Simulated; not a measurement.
# Li3YBi2: densities and their differences

Aim: see in Li3YBi2 how the density differs from that of free atoms, which states sit where, how the functional moves the density, where an added electron goes, how charge passes between sublattices and how compression changes the bonding charge. The geometry is as listed and is not relaxed.

Method: DFT PBEsol, scalar-relativistic, plane waves, PAW.

## (1) The starting structure

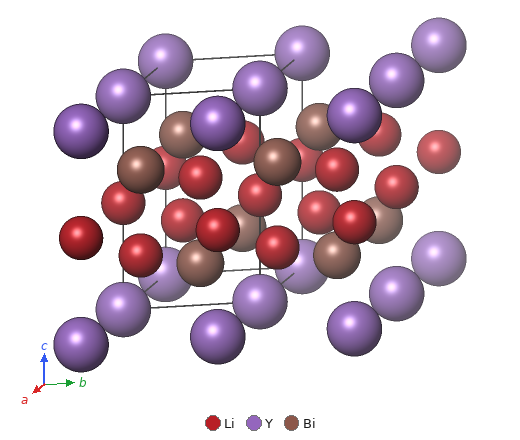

The starting structure, seen slightly off an axis (lithium red, yttrium purple, bismuth brown). 2×2×1 cells are drawn. Atoms on the faces are drawn again on the opposite ones.

Structure file:

```cif
data_structure
_symmetry_space_group_name_H-M 'P-3m1'
_symmetry_Int_Tables_number 164
_cell_length_a 4.6380
_cell_length_b 4.6380
_cell_length_c 7.3243
_cell_angle_alpha 90.000
_cell_angle_beta 90.000
_cell_angle_gamma 120.000
_cell_volume 136.45
loop_
_atom_site_label
_atom_site_type_symbol
_atom_site_symmetry_multiplicity
_atom_site_Wyckoff_symbol
_atom_site_fract_x
_atom_site_fract_y
_atom_site_fract_z
_atom_site_occupancy
Li1 Li 2 d 0.66667 0.33333 0.35094 1
Li2 Li 1 b 0.00000 0.00000 0.50000 1
Y1 Y 1 a 0.00000 0.00000 0.00000 1
Bi1 Bi 2 d 0.66667 0.33333 0.75259 1
```

The structure comes from the Materials Project (structure only).

## (2) Self-consistent density

Input file input.yaml:

```yaml
crystal:
  lattice:
    - [4.6380043943, 0.0, 0.0]
    - [-2.3190021971, 4.0166296283, 0.0]
    - [0.0, 0.0, 7.3243246276]
  atoms:
    - { symbol: Li, position: [0.66666667, 0.33333333, 0.35093707] }
    - { symbol: Li, position: [0.33333333, 0.66666667, 0.64906293] }
    - { symbol: Li, position: [0.0, 0.0, 0.5] }
    - { symbol: "Y", position: [0.0, 0.0, 0.0] }
    - { symbol: Bi, position: [0.66666667, 0.33333333, 0.7525866] }
    - { symbol: Bi, position: [0.33333333, 0.66666667, 0.2474134] }
basis:
  ecutwfc: 500
  fft_grid_basis: typed
kpoints:
  mp_grid: { grid: [9, 9, 6] }
hamiltonian:
  xc: pbesol
  pseudopotentials: { kind: paw }
scf:
  occupations: { method: gaussian, width: 0.05 }
output:
  forces: true
  stress: true
  eigenvalues: true
  bader: true
  write_density: true
  volumetric_format: npy
  elf: true
```

Launch:

```bash
> dft run input.yaml --threads 2 --pin off --max-ram 4096MiB --backend cpu --events-out ev --progress --plain --runs-dir out
```

Output, cut to the lines that bear on the results:

```text
Warning: RAYON_NUM_THREADS=2 ignored (pool sized by the plan → 2); use --threads N
[...]
Pseudopotentials: kind: paw
Pseudopotential: Li, paw, valence charge 3, recommended cutoff 420 eV (normal), Li.paw
Pseudopotential: Y, paw, valence charge 11, recommended cutoff 420 eV (normal), Y.paw
Pseudopotential: Bi, paw, valence charge 15, recommended cutoff 420 eV (normal), Bi.paw
Functional definition: PBEsol
[...]
Crystal: 6 atoms, lattice volume = 136.446 Å³
Basis set: ecut = 500 eV, 3453 PW (Γ), exchange–correlation on 72×72×108 points (8 copies of the dense FFT grid, shifted against one another)
Bands: 31, of which v1, the nominal top of the filled ones, is band 25 counted from 1 (24 counted from 0)
Symmetry: 12 space group operations
Space group: P-3m1 (ITA 164), of the structure as read, at distance tolerance 5.1e-5 Å
k-points: 62 of 486
[...]
SCF iter   1: F=—  HF=-28892.367989 eV  |F-HF|=—  |Δ(HF+E_count)|=         —  Δρ=2.27e-3  dr2=2.15e-2  ethr=1.77e-3  ⟨swp⟩=6.7  Hψ=8903  notcnv=0
[...]
SCF iter   6: F=-28892.363585 eV  HF=-28892.363585 eV  |F-HF|=5.07e-9  |Δ(HF+E_count)|=   2.70e-8  Δρ=4.55e-6  dr2=2.86e-8  ethr=2.00e-10  ⟨swp⟩=10.3  Hψ=9371  notcnv=0
[...]
SCF converged after 6 iterations
Free energy (F): -28892.363585 eV
[...]
E sigma→0 (E₀):  -28892.363260 eV
Entropy (-TS):   -0.000649 eV (-0.108 meV/atom)
Fermi energy:    8.446665 eV
[...]
--- Forces (eV/Å), atoms counted from 1 ---
  atom   1  Li    -0.00000000     0.00000000    -0.03664620
  atom   2  Li     0.00000000    -0.00000000     0.03664620
  atom   3  Li     0.00000000     0.00000000     0.00000000
  atom   4  Y      0.00000000    -0.00000000     0.00000000
  atom   5  Bi    -0.00000000    -0.00000000     0.10472772
  atom   6  Bi     0.00000000     0.00000000    -0.10472772
[...]
--- Stress (GPa, compression-positive) ---
       -1.317847      -0.000000       0.000000
        0.000000      -1.317847       0.000000
        0.000000      -0.000000      -1.712208
  P = ⅓ Tr σ = -1.4493 GPa (-14.493 kbar)
--- Band table (eV; the first three rows and the last of 62) ---
[...]
--- Bader charges: 6 sites ---
  site symbol  charge [e]  shift [e]
     0     Li      0.8292     0.0006
     1     Li      0.8292     0.0006
     2     Li      0.8526     0.0002
     3      Y      1.5484     0.0000
     4     Bi     -2.0297     0.0007
     5     Bi     -2.0297     0.0007
  estimated error of the sums over rays = 8.2e-4 e
```

Wall time 44 s (2 threads of Arm Neoverse N1, shared host); peak memory 0.58 GiB.

## (3) Density, ELF and deformation density

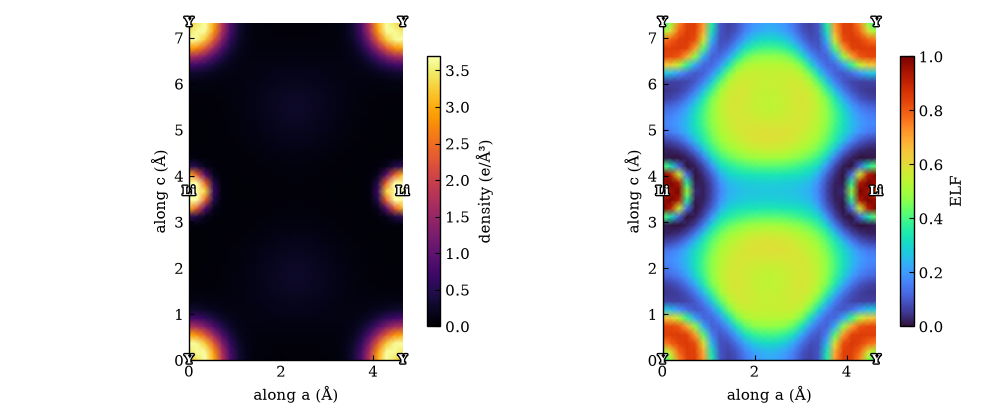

Density (left) and ELF (right) in a lattice plane of the grid's cell (edges 4.64 and 7.32 Å, at 0.000 of the third edge), which holds Li and Y. Only atoms in the plane are labelled; the density scale stops at 3.69 e/Å³. Both are smooth fields of the valence electrons: close to the nuclei they are not physical.

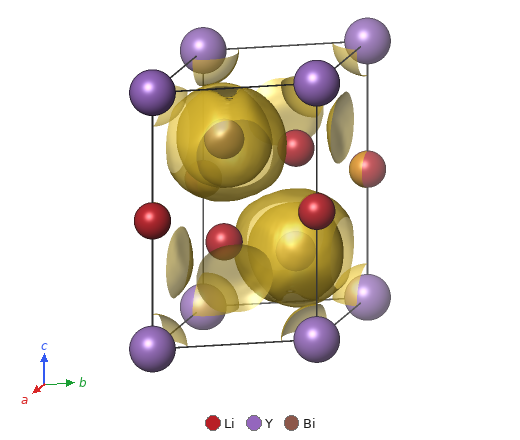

Surface of ELF = 0.53, drawn in one cell.

Outside the cores ELF peaks at 0.59 on the Li–Bi line, 1.3 Å from Li; 0.59 on the Bi–Y line, 1.5 Å from Bi; 0.58 on the Bi–Li line, 1.6 Å from Bi.

The reference for the deformation density is the superposition of neutral spherical atoms (taken from a run stopped after its first cycle, not shown).

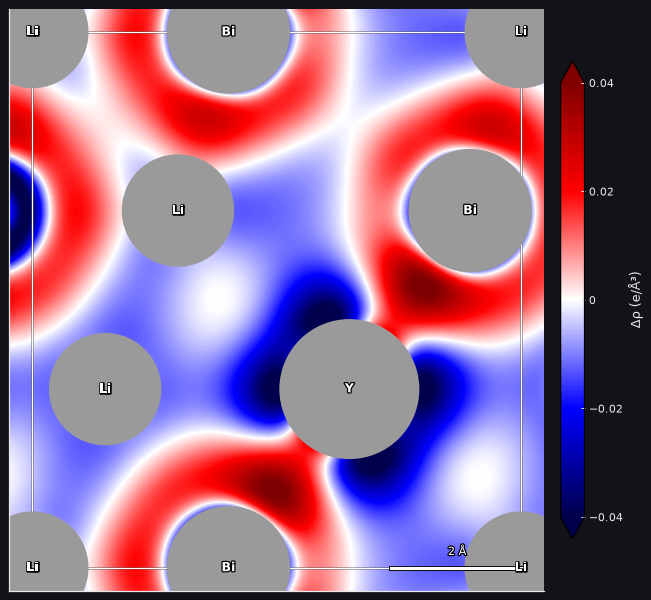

Density of the crystal less the sum of free-atom densities: a map on the (110) plane of the conventional cell, with grey discs over the atomic cores.

Describe the bonding charge.

- Bi–Li (2.78 Å): Δρ is +0.03 e/Å³ at the midpoint.
- Li–Li (2.89 Å): Δρ is −0.01 e/Å³ at the midpoint.
- Bi–Y (3.23 Å): Δρ is +0.03 e/Å³ at the midpoint.
- Outside the cores the largest gain is 0.04 e/Å³, 1.3 Å from a Bi nucleus, and the largest loss 0.04 e/Å³, at the edge of the Y core regions.
- The rearranged charge, half the integral of |Δρ|, is about 0.14 e an atom.
- Bader charges: Li +0.84, Y +1.55 and Bi −2.03 e.

## (4) Energy-resolved densities and projections

The windows are set from the levels of the base run, in eV from its Fermi level.

input.yaml: that of step 2 with these lines changed.

```diff
@@ -22,9 +22,28 @@
   occupations: { method: gaussian, width: 0.05 }
+  n_extra_bands: 6
 output:
   forces: true
-  stress: true
+  stress: false
   eigenvalues: true
-  bader: true
-  write_density: true
+  bader: false
+  write_density: false
   volumetric_format: npy
-  elf: true
+  band_densities:
+    - { e_range: [-0.25, 0.25] }
+    - { e_range: [-1.2, 0.0] }
+    - { e_range: [0.0, 1.2] }
+    - { e_range: [-4.39, -2.91] }
+    - { e_range: [-2.91, -1.46] }
+    - { e_range: [-11.37, -10.48] }
+    - { e_range: [-22.3, -22.19] }
+  dos:
+    e_range: [-30, 8]
+    de: 0.02
+    method: { smearing: { sigma: 0.03, scheme: gaussian } }
+    projected: { site_lists: { Bi: [Bi], Li: [Li], "Y": ["Y"] } }
+checkpoint:
+  read: start.run
+  write: ck
+  compress: false
+  write_wavefunctions: false
+  write_every: 100000
```

Launch:

```bash
> dft run input.yaml --threads 2 --pin off --max-ram 4096MiB --backend cpu --events-out ev --progress --plain --runs-dir out
```

Output, cut to the lines that bear on the results:

```text
Warning: RAYON_NUM_THREADS=2 ignored (pool sized by the plan → 2); use --threads N
scf.n_extra_bands = 6 over 25 filled bands (N_el = 50.0): the run solves 31 bands
[...]
[... 5 set-up lines as earlier in the session ...]
[...]
Crystal: 6 atoms, lattice volume = 136.446 Å³
Basis set: ecut = 500 eV, 3453 PW (Γ), exchange–correlation on 72×72×108 points (8 copies of the dense FFT grid, shifted against one another)
Bands: 31, of which v1, the nominal top of the filled ones, is band 25 counted from 1 (24 counted from 0)
[... 2 set-up lines as earlier in the session ...]
[...]
  atom   2  Li    -0.00000000    -0.00000000     0.03664842
  atom   3  Li     0.00000000     0.00000000     0.00000000
  atom   4  Y      0.00000000     0.00000000     0.00000000
  atom   5  Bi     0.00000000    -0.00000000     0.10467304
  atom   6  Bi    -0.00000000     0.00000000    -0.10467304
[...]
--- Band table (eV; the first three rows and the last of 62) ---
[...]
--- Band densities, each state counted as filled ---
  window                                       electrons  max residual (eV)  cut levels
  e_range: [-0.25, 0.25]                        0.300412             2.4e-4           0
  e_range: [-1.2, 0]                            1.168724             2.2e-6           0
  e_range: [0, 1.2]                             2.176955             2.4e-4           0
  e_range: [-4.39, -2.91]                       3.971193             1.8e-6           0
  e_range: [-2.91, -1.46]                       6.139918             1.7e-6           0
  e_range: [-11.37, -10.48]                     4.000000             6.7e-7           0
  e_range: [-22.3, -22.19]                     20.000000             2.2e-7           0
```

Run time: 20 s. Hardware: 2 threads of Arm Neoverse N1, shared host; peak memory 0.58 GiB.

```
window (eV from the Fermi level)                                        what it holds  electrons a cell                       main Löwdin character
             −22.30 to −22.19 eV  a separate group of bands (semicore or deep states)             20.00                           Bi 5d (over 95 %)
               −11.4 to −10.5 eV                            a separate group of bands              4.00               Bi 6s (80 %) and Li 2s (10 %)
                 −4.4 to −2.9 eV         the lower third of the occupied valence band              3.97  Bi 6p (65 %), Li 2s (15 %) and Y 4d (10 %)
                 −2.9 to −1.5 eV        the middle third of the occupied valence band              6.14                Bi 6p (75 %) and Y 4d (20 %)
                  −1.2 to 0.0 eV         the filled states just under the Fermi level              1.17                Bi 6p (80 %) and Y 4d (20 %)
               −0.25 to +0.25 eV                        the states at the Fermi level              0.30                Y 4d (65 %) and Bi 6p (25 %)
                  0.0 to +1.2 eV           the empty states just over the Fermi level              2.18                Y 4d (75 %) and Bi 6p (10 %)
```

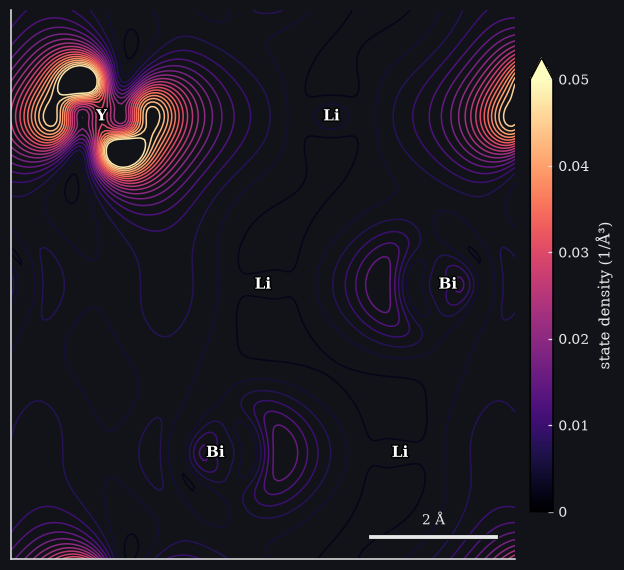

Density of the Kohn–Sham states from −0.25 to +0.25 eV about the Fermi level (the states at the Fermi level), scaled to one electron a cell: a map on the (110) plane of the conventional cell.

Which atoms and orbitals make up these states?

Löwdin projections on the PAW files' atomic orbitals give Y 4d (65 %) and Bi 6p (25 %).
In space (atomic cells sized by Bader volumes) the density divides as Bi about 65 %, Y about 30 % and Li little. The two measures cut space differently, so they differ for states that reach between the atoms.

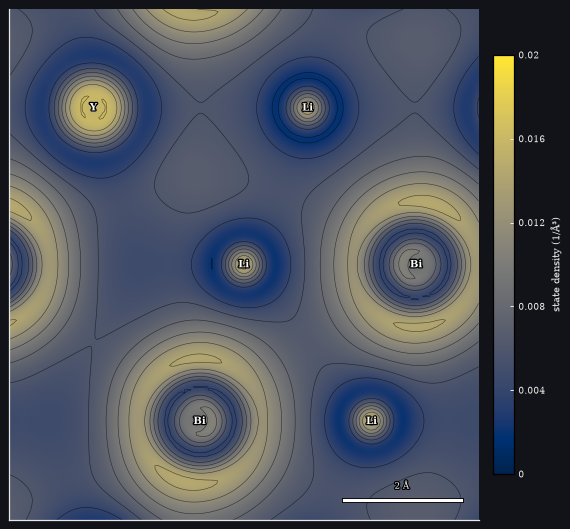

Density of the Kohn–Sham states from −4.4 to −2.9 eV about the Fermi level (the lower third of the occupied valence band), scaled to one electron a cell: a map on the (110) plane of the conventional cell.

Describe these states.

Löwdin projections on the PAW files' atomic orbitals give Bi 6p (65 %), Li 2s (15 %) and Y 4d (10 %). In space (atomic cells sized by Bader volumes) the density divides as Bi about 85 %, Y about 10 % and Li little. The states are spread widely through the cell.

## (5) The same cell with r2SCAN

input.yaml: that of step 2 with these lines changed.

```diff
@@ -18,3 +18,3 @@
 hamiltonian:
-  xc: pbesol
+  xc: r2scan
   pseudopotentials: { kind: paw }
@@ -29,2 +29 @@
   volumetric_format: npy
-  elf: true
```

Launch:

```bash
> dft run input.yaml --threads 2 --pin off --max-ram 4096MiB --backend cpu --events-out ev --progress --plain --runs-dir out
```

Output, cut to the lines that bear on the results:

```text
Warning: RAYON_NUM_THREADS=2 ignored (pool sized by the plan → 2); use --threads N
[...]
[... 1 set-up line as earlier in the session ...]
Pseudopotential: Li, paw, valence charge 3, recommended cutoff 500 eV (meta_gga), Li.paw
Pseudopotential: Y, paw, valence charge 11, recommended cutoff 500 eV (meta_gga), Y.paw
Pseudopotential: Bi, paw, valence charge 15, recommended cutoff 500 eV (meta_gga), Bi.paw
Functional definition: r2SCAN
[...]
Crystal: 6 atoms, lattice volume = 136.446 Å³
Basis set: ecut = 500 eV, 3453 PW (Γ), exchange–correlation on 144×144×216 points (64 copies of the dense FFT grid, shifted against one another)
Bands: 31, of which v1, the nominal top of the filled ones, is band 25 counted from 1 (24 counted from 0)
[... 2 set-up lines as earlier in the session ...]
k-points: 62 of 486
[...]
Entropy (-TS):   -0.000233 eV (-0.039 meV/atom)
Fermi energy:    8.701842 eV
[...]
--- Forces (eV/Å), atoms counted from 1 ---
  atom   1  Li     0.00000000     0.00000000     0.01289259
  atom   2  Li    -0.00000000    -0.00000000    -0.01289259
  atom   3  Li     0.00000000     0.00000000     0.00000000
  atom   4  Y      0.00000000    -0.00000000     0.00000000
  atom   5  Bi    -0.00000000     0.00000000     0.01348339
  atom   6  Bi     0.00000000     0.00000000    -0.01348339
[...]
--- Stress (GPa, compression-positive) ---
       -0.112174      -0.000000       0.000000
       -0.000000      -0.112174       0.000000
        0.000000      -0.000000      -0.058118
  P = ⅓ Tr σ = -0.0942 GPa (-0.942 kbar)
--- Band table (eV; the first three rows and the last of 62) ---
[...]
--- Bader charges: 6 sites ---
  site symbol  charge [e]  shift [e]
     0     Li      0.8533     0.0004
     1     Li      0.8532     0.0004
     2     Li      0.8750     0.0003
     3      Y      1.7167     0.0000
     4     Bi     -2.1491     0.0006
     5     Bi     -2.1491     0.0006
  estimated error of the sums over rays = 6.5e-4 e
```

Wall time 55 s (2 threads of Arm Neoverse N1, shared host); peak memory 0.83 GiB.

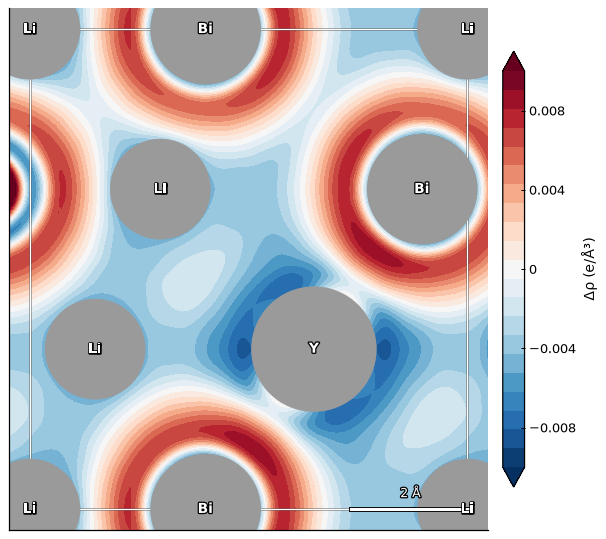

Li3YBi2: difference of two self-consistent densities at the same geometry, ρ(r2SCAN) − ρ(PBEsol), on the (110) plane of the conventional cell. Grey discs cover the cores, where the PAW densities can't be compared.

Both runs: unnamed code, plane waves and PAW, same cutoff and k-points.

How does the change of level move the electrons?

- r2SCAN has more density 1.3 Å from a Bi nucleus (up to 0.009 e/Å³) and less at the edge of the Y core regions (by 0.008 e/Å³).
- Bader charges are Li +0.84, Y +1.55 and Bi −2.03 e with PBEsol and Li +0.86, Y +1.72 and Bi −2.15 e with r2SCAN.

## (6) Adding 0.2 electron a cell

A uniform background keeps the cell neutral, and the atoms stay fixed.

input.yaml: that of step 2 with these lines changed.

```diff
@@ -12,2 +12,3 @@
     - { symbol: Bi, position: [0.33333333, 0.66666667, 0.2474134] }
+total_charge: -0.2
 basis:
@@ -29,2 +30 @@
   volumetric_format: npy
-  elf: true
```

Launch:

```bash
> dft run input.yaml --threads 2 --pin off --max-ram 4096MiB --backend cpu --events-out ev --progress --plain --runs-dir out
```

Output, cut to the lines that bear on the results:

```text
Warning: RAYON_NUM_THREADS=2 ignored (pool sized by the plan → 2); use --threads N
[...]
[... 5 set-up lines as earlier in the session ...]
[...]
Crystal: 6 atoms, lattice volume = 136.446 Å³
Basis set: ecut = 500 eV, 3453 PW (Γ), exchange–correlation on 72×72×108 points (8 copies of the dense FFT grid, shifted against one another)
Bands: 32, of which v1, the nominal top of the filled ones, is band 25 counted from 1 (24 counted from 0)
[... 2 set-up lines as earlier in the session ...]
k-points: 62 of 486
[...]
Entropy (-TS):   -0.001762 eV (-0.294 meV/atom)
Fermi energy:    8.666508 eV
[...]
--- Forces (eV/Å), atoms counted from 1 ---
  atom   1  Li    -0.00000000     0.00000000    -0.04709428
  atom   2  Li     0.00000000    -0.00000000     0.04709428
  atom   3  Li     0.00000000     0.00000000     0.00000000
  atom   4  Y     -0.00000000     0.00000000     0.00000000
  atom   5  Bi    -0.00000000    -0.00000000     0.04298414
  atom   6  Bi     0.00000000     0.00000000    -0.04298414
[...]
--- Stress (GPa, compression-positive) ---
       -2.333193      -0.000000       0.000000
        0.000000      -2.333193       0.000000
        0.000000       0.000000      -2.513368
  P = ⅓ Tr σ = -2.3933 GPa (-23.933 kbar)
--- Band table (eV; the first three rows and the last of 62) ---
[...]
--- Bader charges: 6 sites ---
  site symbol  charge [e]  shift [e]
     0     Li      0.8265     0.0006
     1     Li      0.8265     0.0006
     2     Li      0.8491     0.0002
     3      Y      1.4889     0.0000
     4     Bi     -2.0955     0.0007
     5     Bi     -2.0955     0.0007
  estimated error of the sums over rays = 7.7e-4 e
```

Run time: 43 s. Hardware: 2 threads of Arm Neoverse N1, shared host; peak memory 0.59 GiB.

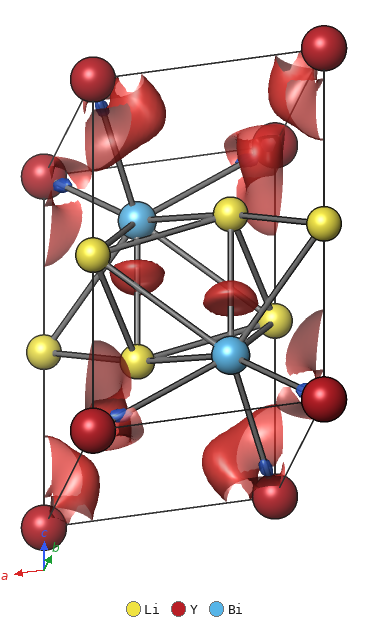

Where the extra electron sits when 0.2 electron is added to the 6-atom cell (uniform compensating background, atoms fixed); the change of density for each carrier, counted positive where the carrier is: red surfaces at +0.015 and blue ones at −0.015 1/Å³, in the conventional cell seen at an oblique angle.

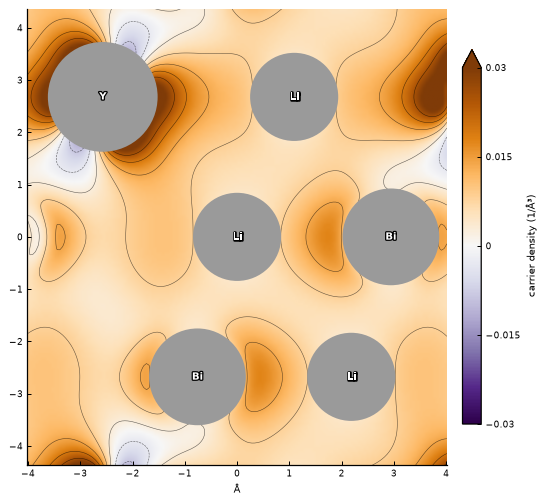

The same field as a map on the (110) plane of the conventional cell, with grey discs over the atomic cores.

On which atoms does the carrier sit?

In space (atomic cells sized by Bader volumes, not orbital character) the change of density that the added electron brings, screening included, divides as Bi about 75 %, Y about 20 % and Li little; this need not match the band edge's orbital character.
Outside the cores it is densest at the edge of the Y core regions.
There is almost no counter-flow of charge.

## (7) The crystal without its Y atoms

The atoms left keep their places in the same cell.

input.yaml: that of step 2 with these lines changed.

```diff
@@ -9,3 +9,2 @@
     - { symbol: Li, position: [0.0, 0.0, 0.5] }
-    - { symbol: "Y", position: [0.0, 0.0, 0.0] }
     - { symbol: Bi, position: [0.66666667, 0.33333333, 0.7525866] }
@@ -21,3 +20,3 @@
 scf:
-  occupations: { method: gaussian, width: 0.05 }
+  occupations: { method: gaussian, width: 0.1 }
 output:
@@ -29,2 +28 @@
   volumetric_format: npy
-  elf: true
```

Launch:

```bash
> dft run input.yaml --threads 2 --pin off --max-ram 4096MiB --backend cpu --events-out ev --progress --plain --runs-dir out
```

Output, cut to the lines that bear on the results:

```text
Warning: RAYON_NUM_THREADS=2 ignored (pool sized by the plan → 2); use --threads N
[...]
[... 4 set-up lines as earlier in the session ...]
[...]
Crystal: 5 atoms, lattice volume = 136.446 Å³
Basis set: ecut = 500 eV, 3453 PW (Γ), exchange–correlation on 72×72×108 points (8 copies of the dense FFT grid, shifted against one another)
Bands: 25, of which v1, the nominal top of the filled ones, is band 20 counted from 1 (19 counted from 0)
[... 2 set-up lines as earlier in the session ...]
k-points: 62 of 486
[...]
SCF iter   1: F=—  HF=-25093.274908 eV  |F-HF|=—  |Δ(HF+E_count)|=         —  Δρ=2.00e-3  dr2=1.32e-2  ethr=1.77e-3  ⟨swp⟩=6.9  Hψ=7669  notcnv=0
[...]
Free energy (F): -25093.271720 eV
[...]
E sigma→0 (E₀):  -25093.260615 eV
Entropy (-TS):   -0.022210 eV (-4.442 meV/atom)
Fermi energy:    4.437412 eV
[...]
--- Forces (eV/Å), atoms counted from 1 ---
  atom   1  Li     0.00000000     0.00000000    -0.09856926
  atom   2  Li     0.00000000    -0.00000000     0.09856926
  atom   3  Li     0.00000000     0.00000000     0.00000000
  atom   4  Bi     0.00000000    -0.00000000    -0.05855864
  atom   5  Bi     0.00000000     0.00000000     0.05855864
[...]
--- Stress (GPa, compression-positive) ---
       -0.252053       0.000000      -0.000000
        0.000000      -0.252053       0.000000
       -0.000000      -0.000000      -4.617116
  P = ⅓ Tr σ = -1.7071 GPa (-17.071 kbar)
--- Band table (eV; the first three rows and the last of 62) ---
[... band rows left out ...]
[...]
--- Bader charges: 5 sites ---
  site symbol  charge [e]  shift [e]
     0     Li      0.8145     0.0007
     1     Li      0.8145     0.0007
     2     Li      0.8398     0.0004
     3     Bi     -1.2344     0.0009
     4     Bi     -1.2344     0.0009
  estimated error of the sums over rays = 2.2e-4 e
```

Run time: 38 s. Hardware: 2 threads of Arm Neoverse N1, shared host; peak memory 0.53 GiB.

[end of part 1 of 2]
